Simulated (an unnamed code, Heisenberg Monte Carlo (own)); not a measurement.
# Two sublattices by hand: the ordering temperature of MnNiBi2O6

Given the couplings of MnNiBi2O6, at what temperature do the two kinds of site order in mean field, and which carries the larger order?

Method: PBEsol with U = 4 eV on Mn d and U = 6 eV on Ni d; plane-wave spin-polarised DFT, collinear, default PAW files, exchange couplings from one run's states, in the unnamed code.

In doubt: couplings from runs with rigid moments are approximate, which bears on exchange couplings and what follows from them.

### 1. The structure

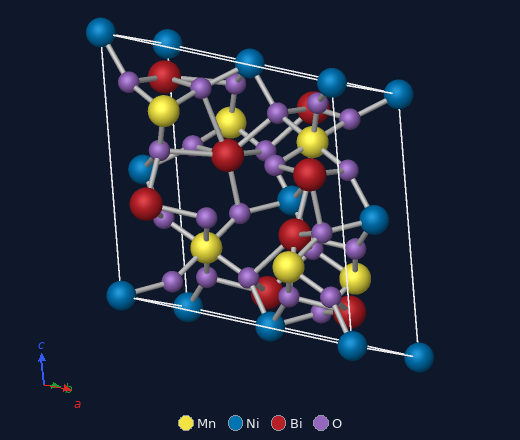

Start, viewed from a free direction; manganese yellow, nickel blue, bismuth red, oxygen purple. This picture shows the conventional cell, with its axes. Bonds to atoms that aren't drawn are left out. Some periodic images of atoms are drawn too.

### 2. The couplings

Contents of input.yaml:

```yaml
crystal:
  lattice:
    - [4.807024, -2.754427, 0.0]
    - [4.807024, 2.754427, 0.0]
    - [-3.002412, 0.0, 9.19226]
  atoms:
    - { symbol: Mn, position: [0.749581, 0.746334, 0.250856], spin: 2.9 }
    - { symbol: Mn, position: [0.253666, 0.250419, 0.749144], spin: 2.9 }
    - { symbol: Ni, position: [0.993905, 0.006095, 0.0], spin: 1.7 }
    - { symbol: Ni, position: [0.514328, 0.485672, 0.5], spin: 1.7 }
    - { symbol: Bi, position: [0.83908, 0.890983, 0.625717] }
    - { symbol: Bi, position: [0.109017, 0.16092, 0.374283] }
    - { symbol: Bi, position: [0.670697, 0.595168, 0.876618] }
    - { symbol: Bi, position: [0.404832, 0.329303, 0.123382] }
    - { symbol: O, position: [0.854979, 0.960774, 0.169219] }
    - { symbol: O, position: [0.039226, 0.145021, 0.830781] }
    - { symbol: O, position: [0.641811, 0.531616, 0.329688] }
    - { symbol: O, position: [0.468384, 0.358189, 0.670312] }
    - { symbol: O, position: [0.121981, 0.558897, 0.369509] }
    - { symbol: O, position: [0.441103, 0.878019, 0.630491] }
    - { symbol: O, position: [0.939301, 0.373601, 0.590685] }
    - { symbol: O, position: [0.626399, 0.060699, 0.409315] }
    - { symbol: O, position: [0.868102, 0.430893, 0.093599] }
    - { symbol: O, position: [0.569107, 0.131898, 0.906401] }
    - { symbol: O, position: [0.060742, 0.623239, 0.865932] }
    - { symbol: O, position: [0.376761, 0.939258, 0.134068] }
magnetization:
  spin_polarized: true
kpoints:
  mp_grid: { grid: [8, 8, 4] }
  band_path:
    path:
      - [0.0, 0.0, 0.0]
      - [-0.3408391942, 0.3408391942, 0.0]
      - [-0.6591608058, -0.3408391942, 0.0]
      - [-0.5, -0.5, 0.0]
      - [0.0, 0.0, 0.0]
      - [-0.5, -0.5, 0.5]
      - [-0.6872010593, -0.3127989407, 0.5]
    npoints: 11
hamiltonian:
  xc: pbesol
  hubbard:
    sites:
      - { species: Mn, l: d, u_eff: 4.0, starting_ns: occupation_matrices }
      - { species: Ni, l: d, u_eff: 6.0, starting_ns: occupation_matrices }
    projectors: ortho-atomic
scf:
  occupations: { method: fermi_dirac, width: 0.05 }
  lower_state_search: "off"
output:
  write_bands: true
  eigenstates:
    nscf_kmesh: { grid: [8, 8, 4] }
    top_band: c198
    exchange_couplings: { magnetic: [{ species: Mn }, { species: Ni }] }
checkpoint:
  read: ground.run
```

Run with:

```bash
$ dft run input.yaml --threads 16 --pin off --max-ram 30720MiB --backend cpu --events-out ev --progress --plain --runs-dir out
```

Numbers of over 12 decimals in the logs are rounded to 6 here.

What it wrote:

```text
[...]
k-point 1 ↑: bands = [... 95 lower, 9.9685, 10.0745, 10.0845, 10.1371, 10.2692, 10.3317, 10.4405, 10.5023, ... 22 higher]
  k-point 2 ↑: bands = [... 95 lower, 9.9535, 10.0825, 10.0842, 10.2717, 10.3054, 10.4333, 10.4367, 10.5153, ... 22 higher]
  k-point 77 ↓: bands = [... 95 lower, 13.6879, 13.7798, 13.8194, 14.0065, 14.0427, 14.0675, 14.1190, 14.2558, ... 22 higher]
Occupation matrices written to <dir>
[key lines of the parts left out:]
SCF converged after 16 iterations
Magnetization: 10.0000 μB (104.0000 up, 94.0000 down)
Free energy (F): -75032.619934 eV
Fermi energy:    11.401250 eV
```

Run time: 63 min. Hardware: 16 threads of Arm Neoverse V2, shared host; peak memory 13 GiB.

This run about the ferromagnetic state, at constrained moments, gave the couplings below, with E = −Σ J_ij e_i·e_j over ordered pairs of unit vectors. The magnetic atoms fall into two kinds: Mn(A) (Mn1 and Mn2) and Ni(B) (Ni3 and Ni4). For one atom of each kind the table lists the shells whose term z × |J| reaches 10 % of the larger total from either end (a cut chosen so that the result stays within 4 % of the full sum); s is +1 for parallel and −1 for opposed moments in this state.

| from | to | distance (Å) | z | s | J (meV) | z s J (meV) |
| --- | --- | --- | --- | --- | --- | --- |
| Mn(A) | Ni(B) | 3.88 | 1 | +1 | 5.96 | 5.96 |
| Mn(A) | Ni(B) | 3.91 | 1 | +1 | 6.6 | 6.6 |
| Mn(A) | Ni(B) | 3.92 | 1 | +1 | 7.66 | 7.66 |
| Mn(A) | Ni(B) | 3.93 | 1 | +1 | 5.56 | 5.56 |
| Mn(A) | Ni(B) | 3.97 | 1 | +1 | 9.64 | 9.64 |
| Mn(A) | Ni(B) | 4.00 | 1 | +1 | 10.5 | 10.5 |
| Ni(B) | Mn(A) | 3.92 | 2 | +1 | 7.66 | 15.3 |
| Ni(B) | Mn(A) | 3.93 | 2 | +1 | 5.56 | 11.1 |
| Ni(B) | Mn(A) | 3.97 | 2 | +1 | 9.64 | 19.3 |

### 3. The molecular fields

Let m_A and m_B be the thermal means along each atom's own direction. Each pair counts twice, so an atom of kind a feels h_a = 2 Σ_b M_ab m_b, with M_ab the sum of z s J from a to the atoms of kind b. For classical unit spins m_a ≈ h_a/(3 k_BT) near the transition, so order sets in where k_BT = (2/3) λ, with λ the largest eigenvalue of M.

| M (meV) | to Mn(A) | to Ni(B) |
| --- | --- | --- |
| from Mn(A) | 0 | 45.92 |
| from Ni(B) | 45.72 | 0 |

λ = (M_AA + M_BB)/2 + √[((M_AA − M_BB)/2)² + M_AB M_BA] = 0 + √[(0)² + 2099] = 45.8 meV, so T = 2 × 45.82 / (3 × 0.08617) = 354 K. The program, with all shells, gives 353 K.

### 4. Summary of results

```json
{
  "largest eigenvalue of M": "45.8 meV",
  "mean-field temperature by hand": "354 K",
  "mean-field temperature of the program": "353 K"
}
```

**Reading.** The 2 × 2 matrix gives a mean-field temperature of 354 K, 0.40 % from the program's value. The eigenvector has m_B/m_A = 1.00: just below the transition both kinds order alike. With fluctuations the other estimates are 225 K by Tyablikov, 233 K by Monte Carlo (own code), smoothed heat-capacity peak and 258 K by its susceptibility peak.

To bear in mind: On simple test lattices, Monte Carlo cells of this size put the heat-capacity peak about 5 % under the transition. In sibling runs with other settings (the kind of rotation, the Hubbard U and the functional; 3 of 3 at rigid moments) the mean-field temperature, where this order stays the lowest by its couplings, runs from 373 to 377 K; it is not, or not firmly, in 1 (U = 0). This exercise is set only for crystals whose listed pairs give the program's mean-field value within 4 %, so that agreement is no test of the method. Temperatures are for classical spins of fixed length. The cell is a computed entry of a database, at its computed volume; whether it is the phase that this substance takes at low temperature was not checked, so the results belong to this structure alone. The program's own search for lower states was off in the run that this rests on.

[Logs and program files are shortened in this print: banners, set-up blocks, solver, clock and traceback lines can be left out without a mark of their own.]

[Logs are printed without paths, hosts, clocks, repeated set-up lines and the standing remarks that a program may print on its own settings, such as how far it seeks lower states.]

[Hosts, paths, dates, database ids (printed as entryN), source tags and the programs' standing remarks are cut or masked in the printed files.]

[Where a cell is said to come from a database of computed structures, the database is the Materials Project.]
